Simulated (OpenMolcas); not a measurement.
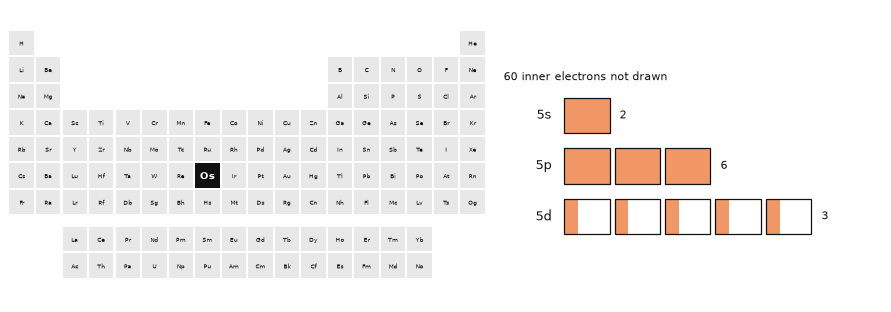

*Left, the place of osmium in the periodic table; right, the outer shells of the leading configuration of the lowest level: a box for each of the 2l + 1 orbitals, shaded by the share of the shell that is filled, with the electron count at the right.*

# Multiconfigurational calculation for Os⁵⁺

Os⁵⁺. Computed at this level: state-averaged SS-CASPT2, IPEA shift 0.5, sigma2 shift 0.25 hartree, closed shells 5s 5p correlated, active space 3 electrons in the shells 5d 6d, basis ANO-RCC-VQZP, DKH2 scalar Hamiltonian, spin-orbit coupling by RASSI with atomic mean-field integrals (OpenMolcas).

### Input
```
&GATEWAY
Coord
1

Os 0.0 0.0 0.0
Basis=ANO-RCC-VQZP
Group=XYZ
NoMove
AngMom=0.0 0.0 0.0
AMFI
&SEWARD
&RASSCF
FileOrb=start.orb
Symmetry=1
Spin=4
nActEl=3 0 0
Inactive=15 19
Ras2=5 0
CIRoot=10 10 1
SDav=10
CIMx=300
Iter=120 100
PrWF=0.3
OrbListing=Nothing
MaxOrb=0
Atom
>>> COPY $Project.JobIph JOBPRE
&RASSCF
FileOrb=start.orb
Symmetry=1
Spin=4
nActEl=3 0 0
Inactive=15 19
Ras2=10 0
CIRoot=10 10 1
SDav=120
CIMx=300
Iter=120 100
PrWF=0.3
OrbListing=Nothing
MaxOrb=0
Atom
>>> COPY $Project.JobIph JOB001
&RASSCF
FileOrb=start.orb
Symmetry=1
Spin=2
nActEl=3 0 0
Inactive=15 19
Ras2=10 0
CIRoot=52 52 1
SDav=330
CIMx=300
Iter=120 100
PrWF=0.3
OrbListing=Nothing
MaxOrb=0
Atom
CIOnly
>>> COPY $Project.JobIph JOB002
&RASSI
NrOfJobIphs=2 10 35
1 2 3 4 5 6 7 8 9 10
1 2 3 4 5 6 7 8 9 10 11 12 13 14 15 16 17 18 19 20 21 22 23 24 25 26 27
28 29 30 31 32 33 34 35
IphNames
JOB001
JOB002
EJob
SpinOrbit
DIPRint=1.0
SOCoupling=1000.0
Subsets=2
MEES
Property=10
'ANGMOM' 1 'ANGMOM' 2 'ANGMOM' 3 'MLTPL  1' 1 'MLTPL  1' 2 'MLTPL  1' 3
'AMFI' 1 'AMFI' 2 'AMFI' 3 'MLTPL  2' 6
SOProperty=3
'ANGMOM' 1 'ANGMOM' 2 'ANGMOM' 3
>>> COPY JOB001 $Project.JobIph
&CASPT2
Multistate=10 1 2 3 4 5 6 7 8 9 10
Frozen=14 16
IPEA=0.5
Sig2=0.25
MaxIter=60
WThr=0.0 0.3 0.05
PrWF=0.5
NoMix
>>> COPY JOB002 $Project.JobIph
&CASPT2
Multistate=35 1 2 3 4 5 6 7 8 9 10 11 12 13 14 15 16 17 18 19 20 21 22
23 24 25 26 27 28 29 30 31 32 33 34 35
Frozen=14 16
IPEA=0.5
Sig2=0.25
MaxIter=60
WThr=0.0 0.3 0.05
PrWF=0.5
NoMix
```

The file start.orb holds starting orbitals from an earlier step. A driver script formed the levels outside the program, from RASSI's spin-orbit matrix and the CASPT2 energies (for multi-state variants, the effective Hamiltonian), averaged over the components of each term or state. The log and the time are those of the CASPT2 step.

Hardware: 1 CPU thread, shared host.

Launched with:
```bash
OMP_NUM_THREADS=1 MOLCAS_MEM=2252 MOLCAS_PROJECT=a pymolcas a.inp > a.log  # once for each step of the input, in one work folder
```

### The program's output (extracts)
```
--- CASPT2 ---
Orbital specifications:
      -----------------------

      Symmetry species                           1   2
                                                ag  au
      Frozen orbitals                           14  16
      Inactive orbitals                          1   3
      Active orbitals                           10   0
      Secondary orbitals                        41  55
      Deleted orbitals                           0   0
      Number of basis functions                 66  74
Type of calculation                        MS-CASPT2
      Fock operator                              state-specific
      IPEA shift                                 0.50
      Real shift                                 0.00
      Imaginary shift                            0.00
      Sigma^2 regularizer                        0.25
      The input orbitals will be transformed to quasi-canonical
Reference energy:      -17232.2787516486
      E2 (Non-variational):      -0.2708704112
      Shift correction:           0.0000000016
      E2 (Variational):          -0.2708704096
      Total energy:          -17232.5496220582
      Residual norm:              0.0000002182
      Reference weight:           0.96469
      Contributions to the CASPT2 correlation energy
      Active & Virtual Only:         -0.0132072964
      One Inactive Excited:          -0.1223136177
      Two Inactive Excited:          -0.1353494971
Reference energy:      -17232.2787516486
      E2 (Non-variational):      -0.2716519582
      Shift correction:           0.0000000016
      E2 (Variational):          -0.2716519566
      Total energy:          -17232.5504036051
      Residual norm:              0.0000002631
      Reference weight:           0.96437
      Contributions to the CASPT2 correlation energy
      Active & Virtual Only:         -0.0134276541
      One Inactive Excited:          -0.1227785064
      Two Inactive Excited:          -0.1354457977
::    CASPT2 Root  1     Total energy: -17232.54962206
::    CASPT2 Root  2     Total energy: -17232.55040361
::    CASPT2 Root  3     Total energy: -17232.54958402
::    CASPT2 Root  4     Total energy: -17232.55029476
::    CASPT2 Root  5     Total energy: -17232.54961153
::    CASPT2 Root  6     Total energy: -17232.55014955
::    CASPT2 Root  7     Total energy: -17232.54999136
::    CASPT2 Root  8     Total energy: -17232.49671280
::    CASPT2 Root  9     Total energy: -17232.49671345
::    CASPT2 Root 10     Total energy: -17232.49671207
::    MS-CASPT2 Root  1     Total energy: -17232.55112260
::    MS-CASPT2 Root  2     Total energy: -17232.55070525
::    MS-CASPT2 Root  3     Total energy: -17232.55036992
::    MS-CASPT2 Root  4     Total energy: -17232.54975502
::    MS-CASPT2 Root  5     Total energy: -17232.54971126
::    MS-CASPT2 Root  6     Total energy: -17232.54940619
::    MS-CASPT2 Root  7     Total energy: -17232.54865250
::    MS-CASPT2 Root  8     Total energy: -17232.49670306
::    MS-CASPT2 Root  9     Total energy: -17232.49669265
::    MS-CASPT2 Root 10     Total energy: -17232.49667675
--- CASPT2 ---
Orbital specifications:
      -----------------------

      Symmetry species                           1   2
                                                ag  au
      Frozen orbitals                           14  16
      Inactive orbitals                          1   3
      Active orbitals                           10   0
      Secondary orbitals                        41  55
      Deleted orbitals                           0   0
      Number of basis functions                 66  74
Type of calculation                        MS-CASPT2
      Fock operator                              state-specific
      IPEA shift                                 0.50
      Real shift                                 0.00
      Imaginary shift                            0.00
      Sigma^2 regularizer                        0.25
      The input orbitals will be transformed to quasi-canonical
Reference energy:      -17232.2107885341
      E2 (Non-variational):      -0.2814800361
      Shift correction:          -0.0000077042
      E2 (Variational):          -0.2814877403
      Total energy:          -17232.4922762744
      Residual norm:              0.0000007961
      Reference weight:           0.96056
      Contributions to the CASPT2 correlation energy
      Active & Virtual Only:         -0.0217057661
      One Inactive Excited:          -0.1235218533
      Two Inactive Excited:          -0.1362524167
Reference energy:      -17232.2107885341
      E2 (Non-variational):      -0.2814571838
      Shift correction:          -0.0000082612
      E2 (Variational):          -0.2814654450
      Total energy:          -17232.4922539792
      Residual norm:              0.0000008006
      Reference weight:           0.96052
      Contributions to the CASPT2 correlation energy
      Active & Virtual Only:         -0.0217345297
      One Inactive Excited:          -0.1234837867
      Two Inactive Excited:          -0.1362388674
::    CASPT2 Root  1     Total energy: -17232.49227627
::    CASPT2 Root  2     Total energy: -17232.49225398
::    CASPT2 Root  3     Total energy: -17232.49218825
::    CASPT2 Root  4     Total energy: -17232.49214334
::    CASPT2 Root  5     Total energy: -17232.49212986
::    CASPT2 Root  6     Total energy: -17232.49240204
::    CASPT2 Root  7     Total energy: -17232.49225963
::    CASPT2 Root  8     Total energy: -17232.49221257
::    CASPT2 Root  9     Total energy: -17232.49223963
::    CASPT2 Root 10     Total energy: -17232.47166273
::    CASPT2 Root 11     Total energy: -17232.47170764
::    CASPT2 Root 12     Total energy: -17232.47176438
::    CASPT2 Root 13     Total energy: -17232.47170221
::    CASPT2 Root 14     Total energy: -17232.47186268
::    CASPT2 Root 15     Total energy: -17232.47159982
::    CASPT2 Root 16     Total energy: -17232.47174320
::    CASPT2 Root 17     Total energy: -17232.47184710
::    CASPT2 Root 18     Total energy: -17232.47166478
::    CASPT2 Root 19     Total energy: -17232.47144576
::    CASPT2 Root 20     Total energy: -17232.47161156
::    CASPT2 Root 21     Total energy: -17232.48238874
::    CASPT2 Root 22     Total energy: -17232.48232035
::    CASPT2 Root 23     Total energy: -17232.48232295
::    CASPT2 Root 24     Total energy: -17232.46795166
::    CASPT2 Root 25     Total energy: -17232.46773785
::    CASPT2 Root 26     Total energy: -17232.46794948
::    CASPT2 Root 27     Total energy: -17232.46780523
::    CASPT2 Root 28     Total energy: -17232.46783874
::    CASPT2 Root 29     Total energy: -17232.42142732
::    CASPT2 Root 30     Total energy: -17232.42110028
```

### Spin-orbit levels, grouped by J and assigned

```tsv
Configuration	Level	E (cm⁻¹)	LS purity (%)	Landé g
5d³	⁴F₃/₂	0	84	0.478
5d³	⁴F₅/₂	5,965	95	1.037
5d³	⁴F₇/₂	11,000	86	1.193
5d³	⁴F₉/₂	14,370	58	1.220
5d³	J = 3/2 (even, mixed)	14,420	46	1.395
5d³	⁴P₁/₂	16,690	67	2.007
5d³	²G₇/₂	22,680	83	0.945
5d³	²H₉/₂	23,860	56	1.069
5d³	⁴P₅/₂	25,760	89	1.556
5d³	J = 3/2 (even, mixed)	27,860	44	1.211
5d³	²P₁/₂	28,570	67	1.330
5d³	²H₁₁/₂	32,260	100	1.091
5d³	²D₅/₂	35,240	79	1.213
5d³	²G₉/₂	36,730	57	1.065
5d³	J = 3/2 (even, mixed)	40,300	54	1.184
5d³	²F₇/₂	41,060	95	1.132
```

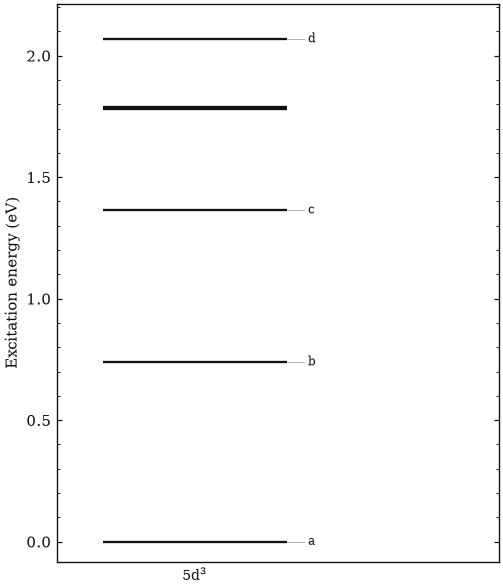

*The lowest computed levels of Os⁵⁺ (osmium, Z = 76), 4 of them lettered.*

a: 5d³ ⁴F₃/₂ at 0; b: 5d³ ⁴F₅/₂ at 0.740 eV; c: 5d³ ⁴F₇/₂ at 1.36 eV; d: 5d³ ⁴P₁/₂ at 2.07 eV.

### Summary

- outcome: converged
- lowest level: 5d³ ⁴F₃/₂
- first excited level: 5d³ ⁴F₅/₂, 5,965 cm⁻¹ (measured: 6,397)
- energy of the lowest spin-free term: −17232.54995 hartree
- energy of the lowest spin-orbit level: −17232.60818 hartree
- CASPT2 correlation energy: −0.2712 hartree
- largest spread among components of a term: 179.9 cm⁻¹
- lowest reference weight: 0.948
- wall time: 4.8 min

### Notes

The components of ⁴F, which symmetry makes degenerate, are split by 180 cm⁻¹ in CASPT2, and those of 3 more by over 50 cm⁻¹. This is an artefact; the levels of such states rest on averages and are uncertain by about as much. The run is of multi-state type; this report uses its single-state energies. To bear in mind: extra active shells serve correlation only, their own levels not computed; only configurations of the active space are included; spin-free states above about 52,000 cm⁻¹ are left out of the spin-orbit step.
